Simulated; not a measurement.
## AlH3 (Fd-3m): Ge_Al, q = +1

Wanted: the geometry of Ge_Al at charge +1 in AlH3 (Fd-3m), and the states that it brings. We take a cell of 128 host atoms with 1 Al taken out and 1 Ge put in.

Main program and level: unnamed code; plane-wave PAW DFT, LDA; relaxation and single points of a defect supercell at fixed charge in a uniform background.

## (1) Starting point

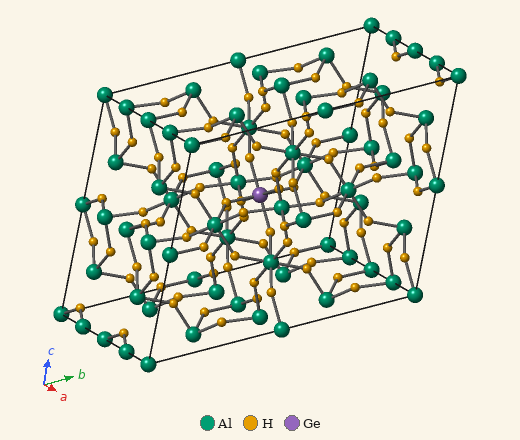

Start, viewed slightly off an axis; aluminium teal, hydrogen orange, germanium purple. Bonds to atoms that aren't drawn are left out. Some periodic images of atoms are drawn too.

The cell holds 128 atoms: 31 Al, 96 H and 1 Ge. Its edges and angles: a = 12.656 Å, b = 12.656 Å, c = 12.656 Å, α = 60.0°, β = 60.0°, γ = 60.0°. It derives from AlH3 (space group Fd-3m). Nearest the centre at fractional (0.562, 0.312, 0.312): Ge65 at 0.00 Å, H74 at 1.71 Å, H16 at 1.71 Å, H71 at 1.71 Å, H13 at 1.71 Å, H69 at 1.71 Å, H11 at 1.71 Å, Al68 at 3.16 Å. The cell carries charge +1.

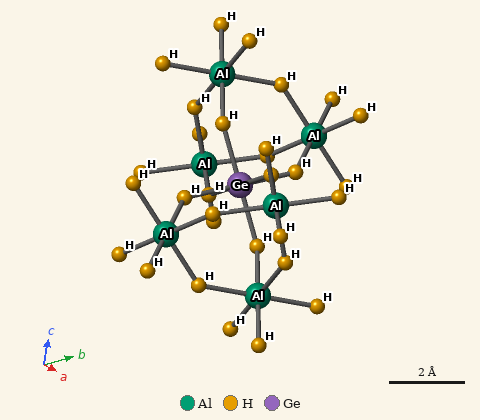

The atoms within 5 Å of the centre.

The host's dielectric constants go in as inputs: 3.71 for the electrons alone, 7.72 with the ions, computed on the host (DFPT, LDA).

The cell's shortest repeat is 12.7 Å.

## (2) Geometry, LDA

Each atom starts 0.03 Å or so off its site in a random direction: a symmetric start keeps its symmetry, and would miss off-centre moves and Jahn–Teller distortions. Forces are taken at the zone centre alone. The cell holds 1 electron fewer than the neutral one, with a uniform background that keeps it neutral on the whole.

qp1.relax/input.yaml

```yaml
crystal:
  lattice:
    - [0.0, 8.94912975, 8.94912975]
    - [8.94912975, 0.0, 8.94912975]
    - [8.94912975, 8.94912975, 0.0]
  atoms:
    - { symbol: Al, position: [0.0625, 0.3125, 0.3125] }
    - { symbol: Al, position: [0.3125, 0.0625, 0.3125] }
[... 1 atom line left out ...]
    - { symbol: Al, position: [0.3125, 0.3125, 0.3125] }
[... 1 atom line left out ...]
    - { symbol: H, position: [0.34873169, 0.34873169, 0.15126831] }
[... 1 atom line left out ...]
    - { symbol: H, position: [0.34873169, 0.15126831, 0.34873169] }
[... 1 atom line left out ...]
    - { symbol: H, position: [0.15126831, 0.34873169, 0.34873169] }
    - { symbol: H, position: [0.47373169, 0.47373169, 0.27626831] }
    - { symbol: H, position: [0.27626831, 0.27626831, 0.47373169] }
    - { symbol: H, position: [0.47373169, 0.27626831, 0.47373169] }
    - { symbol: H, position: [0.27626831, 0.47373169, 0.27626831] }
    - { symbol: H, position: [0.27626831, 0.47373169, 0.47373169] }
    - { symbol: H, position: [0.47373169, 0.27626831, 0.27626831] }
[... 2 atom lines left out ...]
    - { symbol: Al, position: [0.3125, 0.3125, 0.5625] }
[... 2 atom lines left out ...]
    - { symbol: H, position: [0.34873169, 0.34873169, 0.65126831] }
    - { symbol: H, position: [0.15126831, 0.34873169, 0.65126831] }
[... 1 atom line left out ...]
    - { symbol: H, position: [0.34873169, 0.15126831, 0.65126831] }
[... 3 atom lines left out ...]
    - { symbol: H, position: [0.47373169, 0.27626831, 0.97373169] }
[... 2 atom lines left out ...]
    - { symbol: H, position: [0.47373169, 0.27626831, 0.77626831] }
[... 1 atom line left out ...]
    - { symbol: Al, position: [0.3125, 0.5625, 0.3125] }
[... 2 atom lines left out ...]
    - { symbol: H, position: [0.15126831, 0.65126831, 0.34873169] }
[... 2 atom lines left out ...]
    - { symbol: H, position: [0.34873169, 0.65126831, 0.34873169] }
    - { symbol: H, position: [0.34873169, 0.65126831, 0.15126831] }
[... 1 atom line left out ...]
    - { symbol: H, position: [0.47373169, 0.97373169, 0.27626831] }
[... 15 atom lines left out ...]
    - { symbol: H, position: [0.47373169, 0.97373169, 0.77626831] }
[... 1 atom line left out ...]
    - { symbol: H, position: [0.47373169, 0.77626831, 0.97373169] }
[... 3 atom lines left out ...]
    - { symbol: Ge, position: [0.5625, 0.3125, 0.3125] }
    - { symbol: Al, position: [0.8125, 0.0625, 0.3125] }
    - { symbol: Al, position: [0.8125, 0.3125, 0.0625] }
    - { symbol: Al, position: [0.8125, 0.3125, 0.3125] }
    - { symbol: H, position: [0.65126831, 0.15126831, 0.34873169] }
    - { symbol: H, position: [0.84873169, 0.34873169, 0.15126831] }
    - { symbol: H, position: [0.65126831, 0.34873169, 0.15126831] }
    - { symbol: H, position: [0.84873169, 0.15126831, 0.34873169] }
    - { symbol: H, position: [0.84873169, 0.15126831, 0.15126831] }
    - { symbol: H, position: [0.65126831, 0.34873169, 0.34873169] }
[... 1 atom line left out ...]
    - { symbol: H, position: [0.77626831, 0.27626831, 0.47373169] }
[... 1 atom line left out ...]
    - { symbol: H, position: [0.77626831, 0.47373169, 0.27626831] }
[... 1 atom line left out ...]
    - { symbol: H, position: [0.97373169, 0.27626831, 0.27626831] }
[... 9 atom lines left out ...]
    - { symbol: H, position: [0.65126831, 0.34873169, 0.84873169] }
[... 1 atom line left out ...]
    - { symbol: H, position: [0.77626831, 0.27626831, 0.97373169] }
    - { symbol: H, position: [0.97373169, 0.27626831, 0.97373169] }
[... 1 atom line left out ...]
    - { symbol: H, position: [0.77626831, 0.47373169, 0.97373169] }
[... 5 atom lines left out ...]
    - { symbol: H, position: [0.65126831, 0.65126831, 0.34873169] }
[... 4 atom lines left out ...]
    - { symbol: H, position: [0.65126831, 0.84873169, 0.34873169] }
    - { symbol: H, position: [0.97373169, 0.97373169, 0.27626831] }
[... 2 atom lines left out ...]
    - { symbol: H, position: [0.77626831, 0.97373169, 0.27626831] }
    - { symbol: H, position: [0.77626831, 0.97373169, 0.47373169] }
[... 16 atom lines left out ...]
    - { symbol: H, position: [0.97373169, 0.77626831, 0.77626831] }
  host:
    repeats: [2, 2, 2]
    atoms:
      - { symbol: Al, position: [0.125, 0.625, 0.625] }
      - { symbol: Al, position: [0.625, 0.125, 0.625] }
      # ... 14 more atoms of the perfect host
total_charge: 1
basis:
  ecutwfc: 420
  xc_grid: 2
hamiltonian:
  xc: lda
kpoints:
  mp_grid: { grid: [1, 1, 1] }
scf:
  occupations: { method: fixed }
  max_iter: 60
output:
  forces: true
  charged_corrections:
    epsilon: 3.71
    static_epsilon: 7.72
    defect_position: [0.5625, 0.3125, 0.3125]
relax:
  f_tol: 0.02
  max_steps: 80
  random_displacement: { amplitude: 0.03, seed: 2022 }
checkpoint:
  write: "../qp1.relax.run"
  compress: false
  write_wavefunctions: true
  write_every: 100000
```

Started as:

```bash
dft run input.yaml --threads 2 --pin off --max-ram 3768MiB --backend cpu --events-out ev --progress --plain --runs-dir out
```

Numbers of over 12 decimals in the logs are rounded to 6 here.

Output:

```text
[... repeated set-up lines and file paths are left out, and long positions are rounded to six places ...]
Engine: dft, aarch64-unknown-linux-gnu
Pseudopotentials: kind: paw
Pseudopotential: Al, paw, valence charge 3, recommended cutoff 420 eV (normal), Al.paw
Pseudopotential: H, paw, valence charge 1, recommended cutoff 420 eV (normal), H.paw
Pseudopotential: Ge, paw, valence charge 14, recommended cutoff 420 eV (normal), Ge.paw
Functional definition: SPW92
  exchange = slater_x
  correlation = pw_c
Crystal: 128 atoms, lattice volume = 1433.417 Å³
Basis set: ecut = 420 eV, 27941 PW (Γ), exchange–correlation on 180×180×180 points (8 copies of the dense FFT grid, shifted against one another)
Bands: 229, of which v1, the nominal top of the filled ones, is band 101 counted from 1 (100 counted from 0)
Symmetry: 1 space group operations
k-points: 1
Non-local potential: Al, projectors of the file, l = 0: 2, l = 1: 2, l = 2: 1
Non-local potential: H, projectors of the file, l = 0: 2, l = 1: 1
Non-local potential: Ge, projectors of the file, l = 0: 2, l = 1: 2, l = 2: 3, l = 3: 1
PAW form: soft (Blöchl's): semilocal exchange-correlation on the pseudo side does not see the compensation charge
PAW frozen core: Al, regenerated for the run's functional, and the local potential with it (the file was generated under x = pbe(κ = 0.804, μ = 0.219515), c = pbe(β = 0.066725))
PAW frozen core: Ge, regenerated for the run's functional, and the local potential with it (the file was generated under x = pbe(κ = 0.804, μ = 0.219515), c = pbe(β = 0.066725))
PAW one-centre angular grid: Al, 110 points (default); XC on 64 Gauss nodes
PAW one-centre angular grid: H, 110 points (default); XC on 64 Gauss nodes
PAW one-centre angular grid: Ge, 590 points (default); XC on 64 Gauss nodes
Initial density: superposition of atomic densities (neutral atoms scaled as one to the charged cell's electrons: chi_scale 0, normalization atom), corrected by the library's trained network
Initial wavefunctions: pseudopotential atomic-orbital guess
Functional: x = slater, c = lda
SCF iter   1: F=—  HF=-21613.043829 eV  |F-HF|=—  |Δ(HF+E_count)|=         —  Δρ=1.20e-2  dr2=1.71e0  ethr=1.77e-3  ⟨swp⟩=5.0  Hψ=739  notcnv=0  defer=122
preconditioner: auto → Resta (q_TF=auto, 1.968 Å⁻¹)  ε∞=2.6  [insulator: Δε(μ)=1.333 eV  Ē_g=10.900 eV  n_scr=168 (ndim 8)  ℏωp=13.6 eV  f_vac=0.154  ε∞_Penn≈2.6  vacuum switching on, ρ_ref=8.6e-3 e/Å³]
SCF iter   2: F=—  HF=-21612.508329 eV  |F-HF|=—  |Δ(HF+E_count)|=   5.35e-1  Δρ=5.01e-3  dr2=2.93e-1  ethr=8.46e-4  ⟨swp⟩=2.0  Hψ=240  notcnv=0  defer=123
SCF iter   3: F=—  HF=-21612.418160 eV  |F-HF|=—  |Δ(HF+E_count)|=   9.02e-2  Δρ=6.37e-4  dr2=6.76e-3  ethr=1.45e-4  ⟨swp⟩=2.0  Hψ=210  notcnv=0  defer=126
SCF iter   4: F=—  HF=-21612.416869 eV  |F-HF|=—  |Δ(HF+E_count)|=   1.29e-3  Δρ=2.35e-4  dr2=1.32e-3  ethr=3.35e-6  ⟨swp⟩=2.0  Hψ=332  notcnv=0  defer=126
SCF iter   5: F=—  HF=-21612.416956 eV  |F-HF|=—  |Δ(HF+E_count)|=   8.76e-5  Δρ=9.39e-5  dr2=2.21e-4  ethr=6.54e-7  ⟨swp⟩=2.0  Hψ=209  notcnv=0  defer=126
SCF iter   6: F=-21612.417005 eV  HF=-21612.416998 eV  |F-HF|=6.64e-6  |Δ(HF+E_count)|=   4.20e-5  Δρ=2.07e-5  dr2=9.76e-6  ethr=4.95e-9  ⟨swp⟩=3.0  Hψ=537  notcnv=0
SCF 1 converged in 6 iterations: F = -21612.417005 eV  dr2 = 9.76e-6
  greatest PAW one-centre occupation: 0.999 electrons in one spin orbital (limit 2), on the Ge atom at site 64 (counted from 0), in its partial waves of l = 2
relax step   1: F+E_penalty+E_count = -21612.41700506 eV  Δ(F+E_penalty+E_count) = +0.000e0 eV  max|allowed force component| = 1.186e0 eV/Å  Δτ_max = 0.0000 Å  (6 SCF iters, dr2 threshold 1.00e-5 eV, accepted)
[... the SCF cycles and remarks between the steps are left out from here to the last step ...]
relax step   2: F+E_penalty+E_count = -21613.13689695 eV  Δ(F+E_penalty+E_count) = -7.199e-1 eV  max|allowed force component| = 2.750e-1 eV/Å  Δτ_max = 0.0887 Å  (5 SCF iters, dr2 threshold 8.80e-5 eV, accepted)
relax step   3: F+E_penalty+E_count = -21613.20382445 eV  Δ(F+E_penalty+E_count) = -6.693e-2 eV  max|allowed force component| = 8.778e-2 eV/Å  Δτ_max = 0.0689 Å  (6 SCF iters, dr2 threshold 4.73e-6 eV, accepted)
relax step   4: F+E_penalty+E_count = -21613.21716556 eV  Δ(F+E_penalty+E_count) = -1.334e-2 eV  max|allowed force component| = 1.390e-2 eV/Å  Δτ_max = 0.0272 Å  (6 SCF iters, dr2 threshold 4.82e-7 eV, accepted)
iter 1 solved again at ethr=3.97e-11 eV; its pass at ethr=3.10e-3 eV (dr2=8.01e-8 eV) is discarded
SCF iter   1: F=—  HF=-21613.217166 eV  |F-HF|=—  |Δ(HF+E_count)|=         —  Δρ=1.55e-6  dr2=8.01e-8  ethr=3.97e-11  ⟨swp⟩=1.0  Hψ=526  notcnv=0  defer=121
SCF iter   2: F=-21613.217166 eV  HF=-21613.217166 eV  |F-HF|=3.32e-8  |Δ(HF+E_count)|=   3.51e-8  Δρ=9.12e-7  dr2=2.97e-8  ethr=3.96e-11  ⟨swp⟩=3.0  Hψ=435  notcnv=0
SCF 5 converged in 2 iterations: F = -21613.217166 eV  dr2 = 2.97e-8
relax step   5: F+E_penalty+E_count = -21613.21716557 eV  Δ(F+E_penalty+E_count) = -1.079e-8 eV  max|allowed force component| = 1.391e-2 eV/Å  Δτ_max = 0.0000 Å  (2 SCF iters, accepted)
NSCF: frozen V_eff on 1 k-points
the band table was solved once a step of the walk had ended and its energy, with any forces and stress, was formed, with the checks that follow a solve (1471 applications of the Hamiltonian). They found nothing against the state; [...]
SCF converged after 2 iterations
Free energy (F): -21613.217166 eV
Harris-Foulkes:  -21613.217166 eV  (|F-HF|=3.32e-8)
Internal energy: -21613.217166 eV  (E = F + TS)
E sigma→0 (E₀):  -21613.217166 eV
Fermi energy:    -0.008790 eV
--- Per-component energies (eV) ---
  E_band       = -1025.136005
  E_kinetic    = 2173.484770
  E_local      = -7054.790497  (includes V_loc(G=0)·N_el)
  E_nonlocal   = 883.238581
  E_hartree    = 2777.566712
  E_xc         = -2137.883430
  E_vxc        = -2075.591669  (∫ρ·V_xc dr)
  E_paw        = -15733.190344  (= ΣΔE_a)
  E_vpaw       = -506.492472  (= ΣTr[D̂ρ^β])
  E_aug_tail   = -0.119374  (compensation charges beyond the density's cutoff)
  E_ewald      = -2525.159122
  E_core_change = 3.635539  (= ΣΔE_core)
  E_smearing   = -0.000000  (= −TS)
  E_closure    = 0.000000  (closes the sum)
  E_deformation_potential = 7.684645  (in the stress; not in F)
  Σ components = -21613.217166   (vs F -21613.217166, Δ=0.00e0)
--- Forces (eV/Å), atoms counted from 1 ---
  atom   1  Al    -0.00038076    -0.00177648     0.00354773
  atom   2  Al    -0.01058501     0.00506918    -0.00540937
  [... 1 atom left out ...]
  atom   4  Al    -0.00085831     0.00426584     0.00461069
  [... 6 atoms left out ...]
  atom  11  H     -0.00183941     0.00109324    -0.00370299
  [... 1 atom left out ...]
  atom  13  H     -0.00080150    -0.00221621     0.00024283
  [... 2 atoms left out ...]
  atom  16  H      0.00302170     0.00034557     0.00031075
  [... 48 atoms left out ...]
  atom  65  Ge    -0.00041792    -0.00013182    -0.00120116
  [... 1 atom left out ...]
  atom  67  Al     0.00588612     0.00228528    -0.00480877
  atom  68  Al    -0.00095799    -0.00303722    -0.00228433
  atom  69  H      0.00195980    -0.00442584     0.00159848
  [... 1 atom left out ...]
  atom  71  H      0.00116909     0.00338382    -0.00161409
  [... 2 atoms left out ...]
  atom  74  H     -0.00233364    -0.00177418     0.00080737
  [... 54 atoms left out ...]
  max |Σ_I F_I| component: 2.16e-5 eV/Å
--- Charged-cell corrections in eV (Makov–Payne, q = +1.000 e, ε = 7.720) ---
  F (periodic)     = -21613.217166  (uncorrected; the corrections below are reported, never added to it)
  E_corr1          = +0.238902  (monopole, q²α_M/2εL)
  F Makov-Payne    = -21612.978263  (F + E_corr1; no measured alignment; for a localised charge, not one spread in a band: unchecked)
  no potential alignment in this run, which stands beside a crystal: run the host's input off dft write-host-input, and read the two finished runs by dft place-levels (neither reads a slab, a wire or a sheet, whose cell leaves a vacuum)
--- Band table (eV) ---
  k-point 0: bands = ["-24.5124", "-24.5122", "-24.4407", "-24.4292", [... 221 left out ...] "10.5728", "10.5734", "10.6460", "10.6893"]
--- Relaxed structure (5 steps of the walk, 5 accepted, 0 SCFs on fresh bases) ---
  F+E_penalty+E_count = -21613.21716557 eV   max|allowed force component| = 1.391e-2 eV/Å
  atoms:
    - { symbol: Al, position: [0.062201, 0.312653, 0.312675] }
    - { symbol: Al, position: [0.312637, 0.061958, 0.312847] }
    [... 1 atom left out ...]
    - { symbol: Al, position: [0.305895, 0.313544, 0.313366] }
    [... 6 atoms left out ...]
    - { symbol: H, position: [0.474263, 0.468779, 0.278554] }
    [... 1 atom left out ...]
    - { symbol: H, position: [0.474172, 0.278821, 0.468495] }
    [... 2 atoms left out ...]
    - { symbol: H, position: [0.474128, 0.278830, 0.278614] }
    [... 48 atoms left out ...]
    - { symbol: Ge, position: [0.562360, 0.312689, 0.312494] }
    [... 1 atom left out ...]
    - { symbol: Al, position: [0.818710, 0.312006, 0.057650] }
    - { symbol: Al, position: [0.818512, 0.311927, 0.311936] }
    - { symbol: H, position: [0.650636, 0.156650, 0.346443] }
    [... 1 atom left out ...]
    - { symbol: H, position: [0.650598, 0.346595, 0.156494] }
    [... 2 atoms left out ...]
    - { symbol: H, position: [0.650514, 0.346501, 0.346554] }
    [... 54 atoms left out ...]
```

Run time: 54 s. Hardware: 2 threads of Arm Neoverse V2, shared host; peak memory 1.3 GiB.

Step by step:

```csv
step,energy less that of the first step (eV),largest force component (eV/Å)
1,0.0000,1.1863
2,-0.7199,0.2750
3,-0.7868,0.0878
4,-0.8002,0.0139
5,-0.8002,0.0139
```

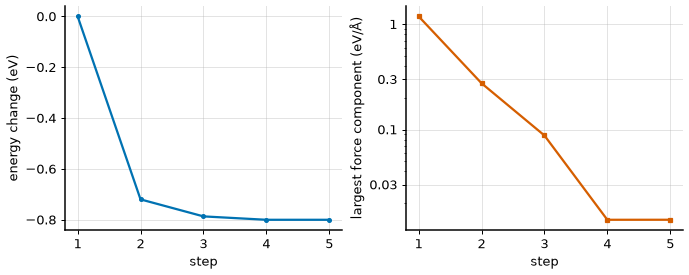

Energy and largest force along the relaxation.

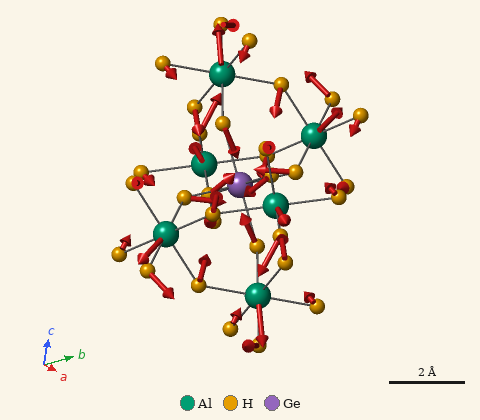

Displacements in the relaxation from the typed sites near the centre, exaggerated, the mean shift taken out; the longest in the cell stands for 0.07 Å.

The atoms that moved most (Å, from the sites as typed, ahead of the random displacement, the mean shift of all atoms taken out):

```
atom      dx      dy      dz  length
Al67  -0.051   0.013   0.051   0.073
Al66  -0.051   0.050   0.013   0.073
 Al4   0.014  -0.050  -0.050   0.072
Al19   0.050  -0.013  -0.048   0.071
Al68  -0.013   0.050   0.048   0.071
Al34   0.049  -0.049  -0.011   0.070
 H23   0.011  -0.062  -0.009   0.064
 H10   0.061  -0.011  -0.012   0.063
```

The largest force component ends at 0.0139 eV/Å, within the tolerance of 0.02 eV/Å. The energy fell by 0.80 eV, counted from the randomly displaced start.

Neighbours of Ge65 at the end:

```csv
atom,distance (Å)
H16,1.660
H13,1.660
H71,1.660
H74,1.660
H69,1.661
H11,1.661
H15,3.232
H70,3.233
Al68,3.234
H14,3.234
Al34,3.234
H12,3.234
Al66,3.234
Al19,3.235
Al67,3.235
Al4,3.235
```

(Continued in part 2 of 2.)

[Logs are printed without paths, hosts, clocks, repeated set-up lines and the standing remarks that a program may print on its own settings, such as how far it seeks lower states.]

[Hosts, paths, dates, database ids (printed as entryN), source tags and the programs' standing remarks are cut or masked in the printed files.]

[A defect's name tells the site on which it was built; relaxed atoms can leave that site.]

[For some hosts the program warned that the k-mesh of the response run may be too coarse for force constants and the static dielectric constant; such warnings are not shown here.]
